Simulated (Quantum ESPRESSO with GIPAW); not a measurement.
# ¹⁹F NMR spectrum of MgF₂, calculated

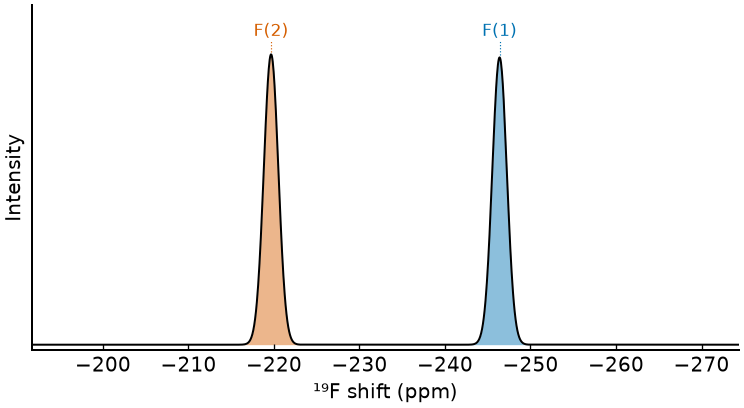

MgF₂ (space group Imma, No. 74). The magnetic shielding tensors come from a GIPAW calculation (PBEsol, Quantum ESPRESSO), after the atoms had been relaxed in the given cell. A straight line, fitted to 13 measured shifts of other solids with a scatter of 7.0 ppm, turns shielding into shift; the zero is CFCl₃. The spectrum is drawn from the tensors for spinning at 40 kHz in 9.4 T, with lines 2.0 ppm wide; couplings between nuclei are left out.

| site | neighbours | atoms in the computed cell | shift (ppm) |
| --- | --- | --- | --- |
| F(2) | three Mg at 2.01 Å | 2 | −219.7 |
| F(1) | two Mg at 1.89 Å | 2 | −246.4 |

Each line's area counts the atoms of its site, here 1 : 1 from left to right. F(1) is the most shielded site and therefore stands farthest to the right. This is not the usual form of MgF₂, which has the space group P4₂/mnm.

Wall times in the study that this comes from, which may hold more runs than are used here (PBEsol, MgF2, 6 atoms, k-mesh 6×6×6, cutoff 65 Ry), all on 4 MPI ranks of Arm Neoverse V1, shared host:

| program | run | wall time |
| --- | --- | --- |
| Quantum ESPRESSO's pw.x | SCF | 65 s |
| Quantum ESPRESSO's gipaw.x | NMR shieldings | 24 min |

Each time is that of one step. Some steps read the files of earlier runs, which need not all be listed here.

[This study's Quantum ESPRESSO runs used a patched development version (8.0dev).]
